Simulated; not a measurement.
# Si: density of states around the gap, and what it means for S

Si (space group I4/mmm, No. 139), with a = 6.605 Å and c = 3.815 Å. Bands from the unnamed code (r²SCAN, 16 × 16 × 16 k-points) were interpolated to a fine mesh. Transport follows from them with one relaxation time τ for all states and with bands that stay as they are when carriers are added. The cell was relaxed with LDA.

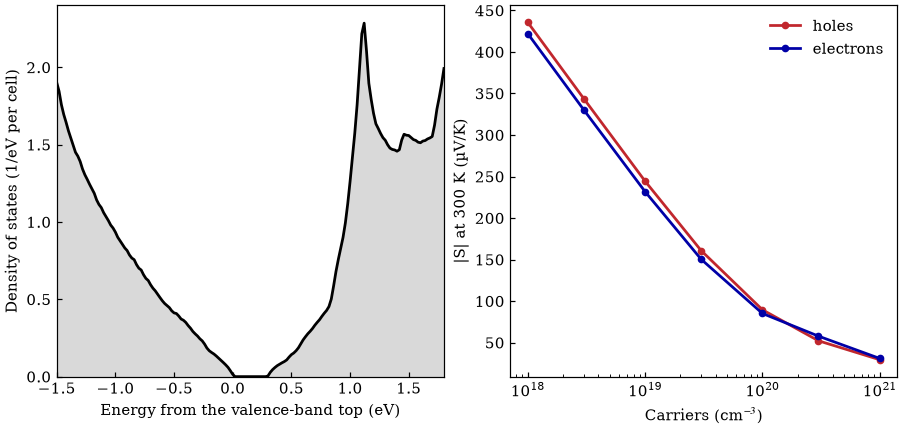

The computed gap is 0.30 eV; gaps from r²SCAN are as a rule too small. Within 0.3 eV of the edges of the gap the cell has 0.042 states below and 0.035 above, both spins counted. The two edges are alike, and so is |S|: 90 µV/K for holes and 85 µV/K for electrons at 10²⁰ cm⁻³. Si normally takes another structure (Fd3̄m).

The underlying crystal structure is not the ambient form of Si, or its cell was measured under non-ambient conditions.

Wall times in the study that this comes from, which may hold more runs than are used here (unnamed code, r2SCAN, Si, 4 atoms, k-mesh 10×10×10, cutoff 500 eV), all on 2 threads of Arm Neoverse V1, shared host:

| run | dense mesh | runs | wall time |
| --- | --- | --- | --- |
| SCF | – | 1 | 10 s |
| SCF, dense-mesh levels and bands, from a saved state | 16×16×16 | 1 | 27 s |
| SCF and states at listed k-points, from a saved state | – | 3 | 9.2 to 19 s each |
